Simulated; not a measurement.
# GaCl2 (doublet): PBE, r2SCAN, PBE0, B3LYP, wB97M-V over vertical spin and charge gaps and displaced geometries, cc-pVDZ, part 2 of 3

Gaussian basis; cc-pVDZ, all electrons in the functionals. The steps go on from the part before.

### Step 16. PBE0, charge 1, singlet

Contents of in.yaml:

```yaml
crystal:
  periodic: [false, false, false]
  atoms:
    - {symbol: Cl, position_ang: [0.000000, -0.542913, 1.861701]}
    - {symbol: Ga, position_ang: [0.000000, 0.552125, 0.000000]}
    - {symbol: Cl, position_ang: [0.000000, -0.542913, -1.861701]}
basis:
  gaussian: {orbitals: cc-pVDZ}
total_charge: 1
hamiltonian: {xc: {name: PBE0}}
output: {forces: true, orbitals: {seedname: orbitals}}
```

Launch:

```bash
$ dft run in.yaml --threads 1 --pin off --events-out ev --progress --plain --max-ram 2393MiB
```

What it wrote (excerpt; [...] marks lines left out):

```text
Functional definition: PBE0
  name "PBE0"
  cite "Adamo & Barone, J. Chem. Phys. 110, 6158 (1999) doi:10.1063/1.478522"
  cite "Perdew, Burke & Ernzerhof, Phys. Rev. Lett. 77, 3865 (1996) doi:10.1103/PhysRevLett.77.3865"
  parent pbe
[...]
712 factors; integrals over basis functions are off by at most 4.1e-4 eV
[...]
reference -77400.46110682 eV, -2844.4144817589 hartree; 32, 32 occupied and 31, 31 virtual orbitals, 712 factors
Total energy: -77400.46110682 eV, -2844.4144817589 hartree
Atom 0 at     0.000000    -0.542913     1.861701 Å, force    -0.000000     1.332824    -0.883728 eV/Å
Atom 1 at     0.000000     0.552125     0.000000 Å, force     0.000000    -2.665649    -0.000000 eV/Å
Atom 2 at     0.000000    -0.542913    -1.861701 Å, force    -0.000000     1.332824     0.883728 eV/Å
Dipole moment:    -0.000000     0.683040     0.000000 e Å
```

It took 2.4 s on 1 thread of Arm Neoverse V2, shared host.

From charge 0, doublet: +9.310 eV.

Orbitals, density, ELF and potential are computed afterwards from the orbital file.

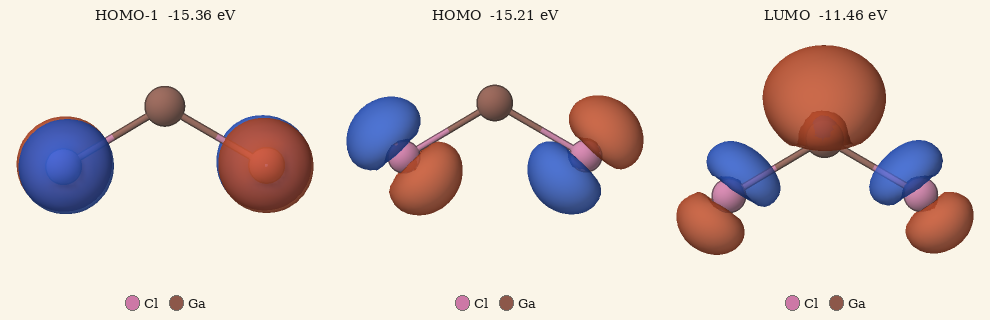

PBE0/cc-pVDZ orbitals near the gap, drawn at the value that encloses 70 % of each; the two colours are the two signs.

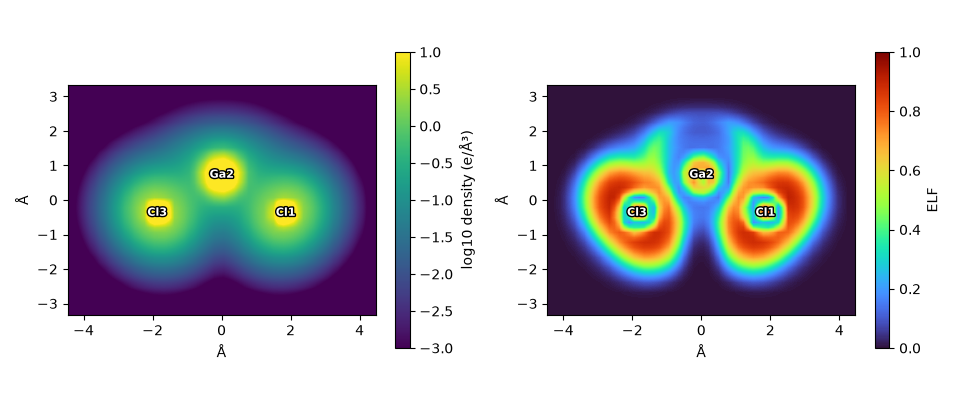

Density (left) and ELF (right) in a plane through or near 3 of the atoms.

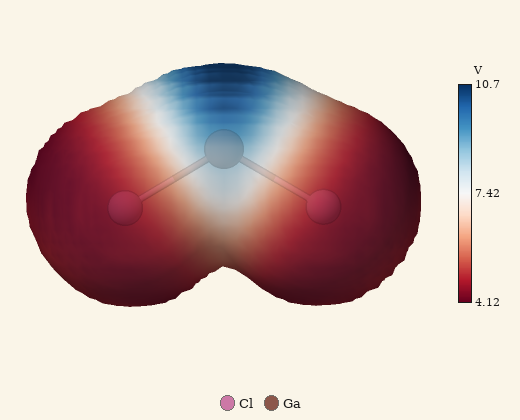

The potential that a unit positive charge feels on the 0.002 e/bohr³ surface, from 4.12 V near Cl1 to 10.72 V near Ga2.

### Step 17. PBE0, charge 1, triplet

Changes to in.yaml since step 16:

```diff
@@ -9,3 +9,4 @@
 total_charge: 1
+magnetization: {spin_polarized: true, initial_magnetization: 2}
 hamiltonian: {xc: {name: PBE0}}
-output: {forces: true, orbitals: {seedname: orbitals}}
+output: {orbitals: {seedname: orbitals}}
```

The command is unchanged.

What it wrote (excerpt; [...] marks lines left out):

```text
Functional definition: PBE0
  name "PBE0"
  cite "Adamo & Barone, J. Chem. Phys. 110, 6158 (1999) doi:10.1063/1.478522"
  cite "Perdew, Burke & Ernzerhof, Phys. Rev. Lett. 77, 3865 (1996) doi:10.1103/PhysRevLett.77.3865"
  parent pbe
[...]
712 factors; integrals over basis functions are off by at most 4.1e-4 eV
[...]
mean field -77398.37787052 eV, -2844.3379242369 hartree, gradient 1.9e-6 eV, S^2 2.008102; 3 other end points of the search recorded, 0 dependent functions left out
reference -77398.37789438 eV, -2844.3379251138 hartree; 33, 31 occupied and 30, 32 virtual orbitals, 712 factors
Total energy: -77398.37789438 eV, -2844.3379251138 hartree
```

Run time: 6.5 s. Hardware: 1 thread of Arm Neoverse V2, shared host.

From the report: ⟨S²⟩ of the determinant 2.008 (pure triplet: 2.00).

From charge 0, doublet: +11.394 eV.

### Step 18. PBE0, displaced geometry v1

Contents of in.yaml:

```yaml
crystal:
  periodic: [false, false, false]
  atoms:
    - {symbol: Cl, position_ang: [-0.011469, -0.545792, 1.880785]}
    - {symbol: Ga, position_ang: [-0.012302, 0.533103, 0.007931]}
    - {symbol: Cl, position_ang: [0.035662, -0.502625, -1.896383]}
basis:
  gaussian: {orbitals: cc-pVDZ}
magnetization: {spin_polarized: true, initial_magnetization: 1}
hamiltonian: {xc: {name: PBE0}}
output: {forces: true, orbitals: {seedname: orbitals}}
```

The command is unchanged.

What it wrote:

```text
Functional definition: PBE0
  name "PBE0"
  cite "Adamo & Barone, J. Chem. Phys. 110, 6158 (1999) doi:10.1063/1.478522"
  cite "Perdew, Burke & Ernzerhof, Phys. Rev. Lett. 77, 3865 (1996) doi:10.1103/PhysRevLett.77.3865"
  parent pbe
  parameter a = 0.25
  parameter kappa = 0.804
  parameter beta = 0.06672455060314922
  exchange = (1 - a)*pbe_x(kappa = kappa, mu = beta*pi^2/3) + a*exact_x
  correlation = pbe_c(beta = beta)
712 factors; integrals over basis functions are off by at most 4.0e-4 eV
mean field evaluation 1: about -77408.5163 eV, gradient 1.4e1 eV
mean field evaluation 2: about -77407.7017 eV, gradient 1.8e1 eV
mean field evaluation 4: about -77409.7326 eV, gradient 4.1e-1 eV
mean field evaluation 8: about -77409.7706 eV, gradient 1.6e-2 eV
mean field evaluation 16: about -77409.7706 eV, gradient 4.3e-5 eV
mean field -77409.77064665 eV, -2844.7566010372 hartree, gradient 4.3e-5 eV, S^2 0.753050; 0 other end points of the search recorded, 0 dependent functions left out
the calculation of the forces begins
reference -77409.77067039 eV, -2844.7566019097 hartree; 33, 32 occupied and 30, 31 virtual orbitals, 712 factors
Total energy: -77409.77067039 eV, -2844.7566019097 hartree
Atom 0 at    -0.011469    -0.545792     1.880785 Å, force     0.001588    -0.175407     0.190434 eV/Å
Atom 1 at    -0.012302     0.533103     0.007931 Å, force    -0.005896     0.301099    -0.078143 eV/Å
Atom 2 at     0.035662    -0.502625    -1.896383 Å, force     0.004307    -0.125692    -0.112291 eV/Å
Dipole moment:    -0.008239     0.353772     0.011203 e Å
```

Wall time 4.2 s (1 thread of Arm Neoverse V2, shared host).

From the report: ⟨S²⟩ of the determinant 0.753 (pure doublet: 0.75).

From charge 0, doublet: +0.001 eV.

### Step 19. PBE0, displaced geometry v2

Contents of in.yaml:

```yaml
crystal:
  periodic: [false, false, false]
  atoms:
    - {symbol: Cl, position_ang: [0.103993, -0.541002, 1.855092]}
    - {symbol: Ga, position_ang: [-0.060882, 0.562410, 0.004985]}
    - {symbol: Cl, position_ang: [0.015739, -0.565052, -1.864896]}
basis:
  gaussian: {orbitals: cc-pVDZ}
magnetization: {spin_polarized: true, initial_magnetization: 1}
hamiltonian: {xc: {name: PBE0}}
output: {orbitals: {seedname: orbitals}}
```

Same command.

What it wrote (excerpt; [...] marks lines left out):

```text
Functional definition: PBE0
  name "PBE0"
  cite "Adamo & Barone, J. Chem. Phys. 110, 6158 (1999) doi:10.1063/1.478522"
  cite "Perdew, Burke & Ernzerhof, Phys. Rev. Lett. 77, 3865 (1996) doi:10.1103/PhysRevLett.77.3865"
  parent pbe
[...]
712 factors; integrals over basis functions are off by at most 4.0e-4 eV
[...]
mean field -77409.77387147 eV, -2844.7567195472 hartree, gradient 4.9e-5 eV, S^2 0.753062; 0 other end points of the search recorded, 0 dependent functions left out
reference -77409.77389508 eV, -2844.7567204149 hartree; 33, 32 occupied and 30, 31 virtual orbitals, 712 factors
Total energy: -77409.77389508 eV, -2844.7567204149 hartree
```

Wall time 3.4 s (1 thread of Arm Neoverse V2, shared host).

From the report: ⟨S²⟩ of the determinant 0.753 (pure doublet: 0.75).

From charge 0, doublet: -0.002 eV.

The fields below are evaluated on a grid from the run's orbitals.

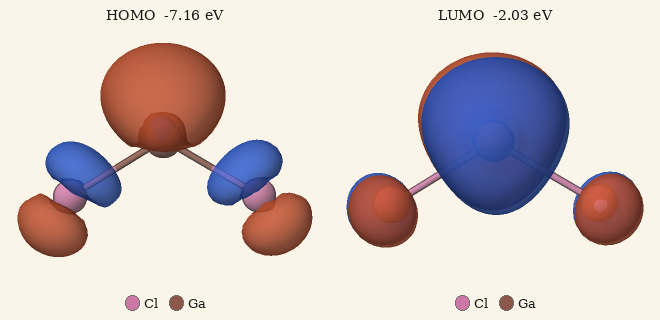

PBE0/cc-pVDZ orbitals (alpha spin) near the gap, drawn at the value that encloses 70 % of each; the two colours are the two signs.

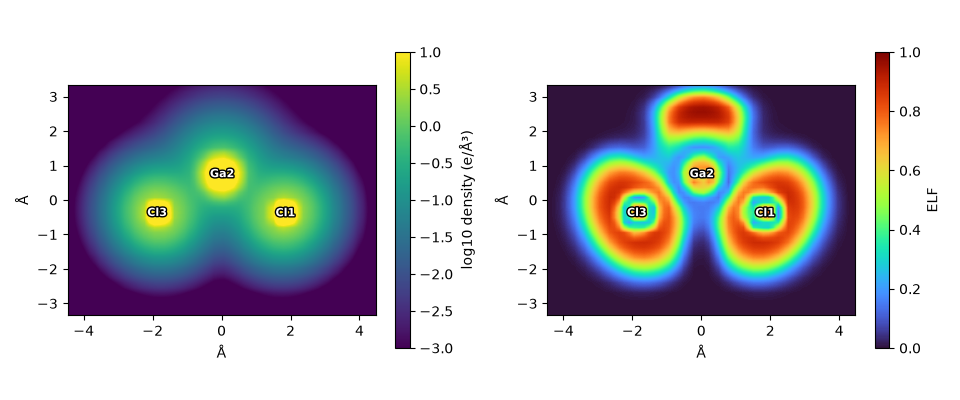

Density (left) and ELF (right) in a plane through or near 3 of the atoms.

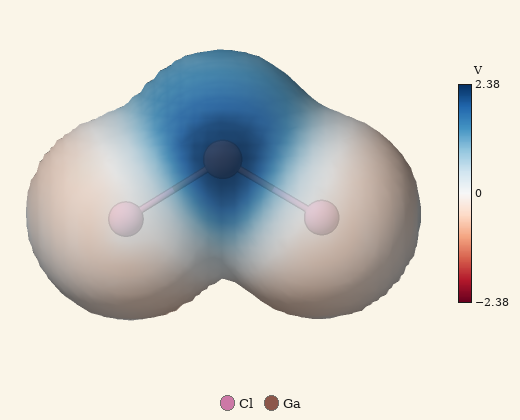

The potential that a unit positive charge feels on the 0.002 e/bohr³ surface, from -0.48 V near Cl3 to 2.38 V near Ga2.

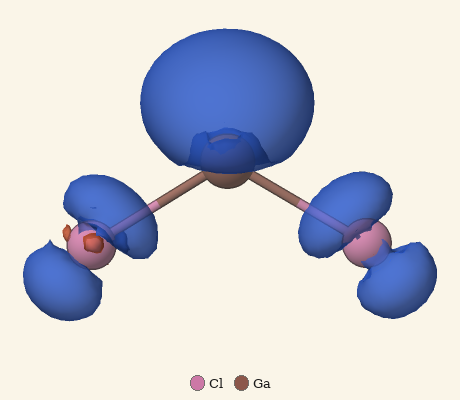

Spin density at ±0.03 e/Å³ (alpha excess blue, beta excess red).

### Step 20. B3LYP, charge 0, doublet

Contents of in.yaml:

```yaml
crystal:
  periodic: [false, false, false]
  atoms:
    - {symbol: Cl, position_ang: [0.000000, -0.542913, 1.861701]}
    - {symbol: Ga, position_ang: [0.000000, 0.552125, 0.000000]}
    - {symbol: Cl, position_ang: [0.000000, -0.542913, -1.861701]}
basis:
  gaussian: {orbitals: cc-pVDZ}
magnetization: {spin_polarized: true, initial_magnetization: 1}
hamiltonian: {xc: {name: B3LYP}}
```

Same command.

What it wrote (excerpt; [...] marks lines left out):

```text
Functional definition: B3LYP
  name "B3LYP"
  cite "Stephens, Devlin, Chabalowski & Frisch, J. Phys. Chem. 98, 11623 (1994) doi:10.1021/j100096a001"
  cite "Becke, Phys. Rev. A 38, 3098 (1988) doi:10.1103/PhysRevA.38.3098"
  cite "Lee, Yang & Parr, Phys. Rev. B 37, 785 (1988) doi:10.1103/PhysRevB.37.785"
  cite "Vosko, Wilk & Nusair, Can. J. Phys. 58, 1200 (1980) doi:10.1139/p80-159"
[...]
712 factors; integrals over basis functions are off by at most 4.1e-4 eV
[...]
mean field -77426.92477744 eV, -2845.3870037163 hartree, gradient 7.0e-5 eV, S^2 0.752309; 0 other end points of the search recorded, 0 dependent functions left out
reference -77426.92498482 eV, -2845.3870113373 hartree; 33, 32 occupied and 30, 31 virtual orbitals, 712 factors
Total energy: -77426.92498482 eV, -2845.3870113373 hartree
```

Run time: 3 s. Hardware: 1 thread of Arm Neoverse V2, shared host.

From the report: ⟨S²⟩ of the determinant 0.752 (pure doublet: 0.75).

### Step 21. B3LYP, charge 0, quartet

Changes to in.yaml since step 20:

```diff
@@ -8,3 +8,3 @@
   gaussian: {orbitals: cc-pVDZ}
-magnetization: {spin_polarized: true, initial_magnetization: 1}
+magnetization: {spin_polarized: true, initial_magnetization: 3}
 hamiltonian: {xc: {name: B3LYP}}
```

The command is unchanged.

What it wrote (excerpt; [...] marks lines left out):

```text
Functional definition: B3LYP
  name "B3LYP"
  cite "Stephens, Devlin, Chabalowski & Frisch, J. Phys. Chem. 98, 11623 (1994) doi:10.1021/j100096a001"
  cite "Becke, Phys. Rev. A 38, 3098 (1988) doi:10.1103/PhysRevA.38.3098"
  cite "Lee, Yang & Parr, Phys. Rev. B 37, 785 (1988) doi:10.1103/PhysRevB.37.785"
  cite "Vosko, Wilk & Nusair, Can. J. Phys. 58, 1200 (1980) doi:10.1139/p80-159"
[...]
712 factors; integrals over basis functions are off by at most 4.1e-4 eV
[...]
mean field -77421.17169132 eV, -2845.1755817009 hartree, gradient 2.9e-6 eV, S^2 3.753333; 6 other end points of the search recorded, 0 dependent functions left out
reference -77421.17190155 eV, -2845.1755894267 hartree; 34, 31 occupied and 29, 32 virtual orbitals, 712 factors
Total energy: -77421.17190155 eV, -2845.1755894267 hartree
```

Run time: 17 s. Hardware: 1 thread of Arm Neoverse V2, shared host.

From the report: ⟨S²⟩ of the determinant 3.753 (pure quartet: 3.75).

From charge 0, doublet: +5.753 eV.

### Step 22. B3LYP, charge 1, singlet

Changes to in.yaml since step 21:

```diff
@@ -8,3 +8,3 @@
   gaussian: {orbitals: cc-pVDZ}
-magnetization: {spin_polarized: true, initial_magnetization: 3}
+total_charge: 1
 hamiltonian: {xc: {name: B3LYP}}
```

Launched as before.

What it wrote (excerpt; [...] marks lines left out):

```text
Functional definition: B3LYP
  name "B3LYP"
  cite "Stephens, Devlin, Chabalowski & Frisch, J. Phys. Chem. 98, 11623 (1994) doi:10.1021/j100096a001"
  cite "Becke, Phys. Rev. A 38, 3098 (1988) doi:10.1103/PhysRevA.38.3098"
  cite "Lee, Yang & Parr, Phys. Rev. B 37, 785 (1988) doi:10.1103/PhysRevB.37.785"
  cite "Vosko, Wilk & Nusair, Can. J. Phys. 58, 1200 (1980) doi:10.1139/p80-159"
[...]
712 factors; integrals over basis functions are off by at most 4.1e-4 eV
[...]
mean field -77417.65105957 eV, -2845.0462008706 hartree, gradient 1.5e-5 eV, S^2 0.000000; 0 other end points of the search recorded, 0 dependent functions left out
reference -77417.65126942 eV, -2845.0462085824 hartree; 32, 32 occupied and 31, 31 virtual orbitals, 712 factors
Total energy: -77417.65126942 eV, -2845.0462085824 hartree
```

Wall time 1.9 s (1 thread of Arm Neoverse V2, shared host).

From charge 0, doublet: +9.274 eV.

### Step 23. B3LYP, charge 1, triplet

Changes to in.yaml since step 22:

```diff
@@ -9,2 +9,3 @@
 total_charge: 1
+magnetization: {spin_polarized: true, initial_magnetization: 2}
 hamiltonian: {xc: {name: B3LYP}}
```

Same command.

What it wrote (excerpt; [...] marks lines left out):

```text
Functional definition: B3LYP
  name "B3LYP"
  cite "Stephens, Devlin, Chabalowski & Frisch, J. Phys. Chem. 98, 11623 (1994) doi:10.1021/j100096a001"
  cite "Becke, Phys. Rev. A 38, 3098 (1988) doi:10.1103/PhysRevA.38.3098"
  cite "Lee, Yang & Parr, Phys. Rev. B 37, 785 (1988) doi:10.1103/PhysRevB.37.785"
  cite "Vosko, Wilk & Nusair, Can. J. Phys. 58, 1200 (1980) doi:10.1139/p80-159"
[...]
712 factors; integrals over basis functions are off by at most 4.1e-4 eV
[...]
mean field -77415.65535298 eV, -2844.9728600063 hartree, gradient 6.2e-6 eV, S^2 2.006431; 7 other end points of the search recorded, 0 dependent functions left out
reference -77415.65556424 eV, -2844.9728677698 hartree; 33, 31 occupied and 30, 32 virtual orbitals, 712 factors
Total energy: -77415.65556424 eV, -2844.9728677698 hartree
```

Wall time 11 s (1 thread of Arm Neoverse V2, shared host).

From the report: ⟨S²⟩ of the determinant 2.006 (pure triplet: 2.00).

From charge 0, doublet: +11.269 eV.

### Step 24. B3LYP, displaced geometry v1

Contents of in.yaml:

```yaml
crystal:
  periodic: [false, false, false]
  atoms:
    - {symbol: Cl, position_ang: [-0.011469, -0.545792, 1.880785]}
    - {symbol: Ga, position_ang: [-0.012302, 0.533103, 0.007931]}
    - {symbol: Cl, position_ang: [0.035662, -0.502625, -1.896383]}
basis:
  gaussian: {orbitals: cc-pVDZ}
magnetization: {spin_polarized: true, initial_magnetization: 1}
hamiltonian: {xc: {name: B3LYP}}
```

The command is unchanged.

What it wrote (excerpt; [...] marks lines left out):

```text
Functional definition: B3LYP
  name "B3LYP"
  cite "Stephens, Devlin, Chabalowski & Frisch, J. Phys. Chem. 98, 11623 (1994) doi:10.1021/j100096a001"
  cite "Becke, Phys. Rev. A 38, 3098 (1988) doi:10.1103/PhysRevA.38.3098"
  cite "Lee, Yang & Parr, Phys. Rev. B 37, 785 (1988) doi:10.1103/PhysRevB.37.785"
  cite "Vosko, Wilk & Nusair, Can. J. Phys. 58, 1200 (1980) doi:10.1139/p80-159"
[...]
712 factors; integrals over basis functions are off by at most 4.0e-4 eV
[...]
mean field -77426.92913021 eV, -2845.3871636776 hartree, gradient 4.7e-5 eV, S^2 0.752365; 0 other end points of the search recorded, 0 dependent functions left out
reference -77426.92933806 eV, -2845.3871713160 hartree; 33, 32 occupied and 30, 31 virtual orbitals, 712 factors
Total energy: -77426.92933806 eV, -2845.3871713160 hartree
```

It took 3.1 s on 1 thread of Arm Neoverse V2, shared host.

From the report: ⟨S²⟩ of the determinant 0.752 (pure doublet: 0.75).

From charge 0, doublet: -0.004 eV.

### Step 25. B3LYP, displaced geometry v2

Contents of in.yaml:

```yaml
crystal:
  periodic: [false, false, false]
  atoms:
    - {symbol: Cl, position_ang: [0.103993, -0.541002, 1.855092]}
    - {symbol: Ga, position_ang: [-0.060882, 0.562410, 0.004985]}
    - {symbol: Cl, position_ang: [0.015739, -0.565052, -1.864896]}
basis:
  gaussian: {orbitals: cc-pVDZ}
magnetization: {spin_polarized: true, initial_magnetization: 1}
hamiltonian: {xc: {name: B3LYP}}
```

Launched as before.

What it wrote (excerpt; [...] marks lines left out):

```text
Functional definition: B3LYP
  name "B3LYP"
  cite "Stephens, Devlin, Chabalowski & Frisch, J. Phys. Chem. 98, 11623 (1994) doi:10.1021/j100096a001"
  cite "Becke, Phys. Rev. A 38, 3098 (1988) doi:10.1103/PhysRevA.38.3098"
  cite "Lee, Yang & Parr, Phys. Rev. B 37, 785 (1988) doi:10.1103/PhysRevB.37.785"
  cite "Vosko, Wilk & Nusair, Can. J. Phys. 58, 1200 (1980) doi:10.1139/p80-159"
[...]
712 factors; integrals over basis functions are off by at most 4.0e-4 eV
[...]
mean field -77426.93553680 eV, -2845.3873991156 hartree, gradient 5.0e-5 eV, S^2 0.752389; 0 other end points of the search recorded, 0 dependent functions left out
reference -77426.93574419 eV, -2845.3874067369 hartree; 33, 32 occupied and 30, 31 virtual orbitals, 712 factors
Total energy: -77426.93574419 eV, -2845.3874067369 hartree
```

It took 3 s on 1 thread of Arm Neoverse V2, shared host.

From the report: ⟨S²⟩ of the determinant 0.752 (pure doublet: 0.75).

From charge 0, doublet: -0.011 eV.

### Step 26. wB97M-V, charge 0, doublet

Contents of in.yaml:

```yaml
crystal:
  periodic: [false, false, false]
  atoms:
    - {symbol: Cl, position_ang: [0.000000, -0.542913, 1.861701]}
    - {symbol: Ga, position_ang: [0.000000, 0.552125, 0.000000]}
    - {symbol: Cl, position_ang: [0.000000, -0.542913, -1.861701]}
basis:
  gaussian: {orbitals: cc-pVDZ}
magnetization: {spin_polarized: true, initial_magnetization: 1}
hamiltonian: {xc: {name: wB97M-V}}
output: {orbitals: {seedname: orbitals}}
```

The command is unchanged.

What it wrote (excerpt; [...] marks lines left out):

```text
Functional definition: wB97M-V
  name "wB97M-V"
  cite "Mardirossian & Head-Gordon, J. Chem. Phys. 144, 214110 (2016) doi:10.1063/1.4952647"
  cite "Becke, J. Chem. Phys. 107, 8554 (1997) doi:10.1063/1.475007"
  cite "Vydrov & Van Voorhis, J. Chem. Phys. 133, 244103 (2010) doi:10.1063/1.3521275"
  # Of w^i u^j: cxij and so on, Table III.
[...]
  gx(w, u) = 1 - cx + cx01*u + cx10*w
[...]
712 factors; integrals over basis functions are off by at most 4.1e-4 eV
161 factors; integrals over basis functions are off by at most 1.6e-5 eV
[...]
mean field -77420.88014954 eV, -2845.1648677381 hartree, gradient 6.0e-5 eV, S^2 0.753064; 0 other end points of the search recorded, 0 dependent functions left out
reference -77420.88018471 eV, -2845.1648690307 hartree; 33, 32 occupied and 30, 31 virtual orbitals, 712 factors
Total energy: -77420.88018471 eV, -2845.1648690307 hartree
```

Run time: 15 s. Hardware: 1 thread of Arm Neoverse V2, shared host.

From the report: ⟨S²⟩ of the determinant 0.753 (pure doublet: 0.75).

### Step 27. wB97M-V, charge 0, quartet

Changes to in.yaml since step 26:

```diff
@@ -8,3 +8,3 @@
   gaussian: {orbitals: cc-pVDZ}
-magnetization: {spin_polarized: true, initial_magnetization: 1}
+magnetization: {spin_polarized: true, initial_magnetization: 3}
 hamiltonian: {xc: {name: wB97M-V}}
```

Same command.

What it wrote (excerpt; [...] marks lines left out):

```text
Functional definition: wB97M-V
  name "wB97M-V"
  cite "Mardirossian & Head-Gordon, J. Chem. Phys. 144, 214110 (2016) doi:10.1063/1.4952647"
  cite "Becke, J. Chem. Phys. 107, 8554 (1997) doi:10.1063/1.475007"
  cite "Vydrov & Van Voorhis, J. Chem. Phys. 133, 244103 (2010) doi:10.1063/1.3521275"
  # Of w^i u^j: cxij and so on, Table III.
[...]
  gx(w, u) = 1 - cx + cx01*u + cx10*w
[...]
712 factors; integrals over basis functions are off by at most 4.1e-4 eV
161 factors; integrals over basis functions are off by at most 1.6e-5 eV
[...]
mean field -77414.64455862 eV, -2844.9357139984 hartree, gradient 9.4e-6 eV, S^2 3.759460; 3 other end points of the search recorded, 0 dependent functions left out
reference -77414.64459185 eV, -2844.9357152198 hartree; 34, 31 occupied and 29, 32 virtual orbitals, 712 factors
Total energy: -77414.64459185 eV, -2844.9357152198 hartree
```

Run time: 33 s. Hardware: 1 thread of Arm Neoverse V2, shared host; peak memory 0.34 GiB.

From the report: ⟨S²⟩ of the determinant 3.759 (pure quartet: 3.75).

From charge 0, doublet: +6.236 eV.

### Step 28. wB97M-V, charge 1, singlet

Changes to in.yaml since step 27:

```diff
@@ -8,4 +8,4 @@
   gaussian: {orbitals: cc-pVDZ}
-magnetization: {spin_polarized: true, initial_magnetization: 3}
+total_charge: 1
 hamiltonian: {xc: {name: wB97M-V}}
-output: {orbitals: {seedname: orbitals}}
+output: {forces: true, orbitals: {seedname: orbitals}}
```

Launched as before.

What it wrote (excerpt; [...] marks lines left out):

```text
Functional definition: wB97M-V
  name "wB97M-V"
  cite "Mardirossian & Head-Gordon, J. Chem. Phys. 144, 214110 (2016) doi:10.1063/1.4952647"
  cite "Becke, J. Chem. Phys. 107, 8554 (1997) doi:10.1063/1.475007"
  cite "Vydrov & Van Voorhis, J. Chem. Phys. 133, 244103 (2010) doi:10.1063/1.3521275"
  # Of w^i u^j: cxij and so on, Table III.
[...]
  gx(w, u) = 1 - cx + cx01*u + cx10*w
[...]
reference -77411.61333743 eV, -2844.8243186745 hartree; 32, 32 occupied and 31, 31 virtual orbitals, 712 factors
Total energy: -77411.61333743 eV, -2844.8243186745 hartree
Atom 0 at     0.000000    -0.542913     1.861701 Å, force    -0.000000     1.417864    -0.977956 eV/Å
Atom 1 at     0.000000     0.552125     0.000000 Å, force     0.000000    -2.835727     0.000000 eV/Å
Atom 2 at     0.000000    -0.542913    -1.861701 Å, force     0.000000     1.417864     0.977956 eV/Å
Dipole moment:    -0.000000     0.712190     0.000000 e Å
```

It took 9.5 s on 1 thread of Arm Neoverse V2, shared host.

From charge 0, doublet: +9.267 eV.

[end of part 2 of 3]
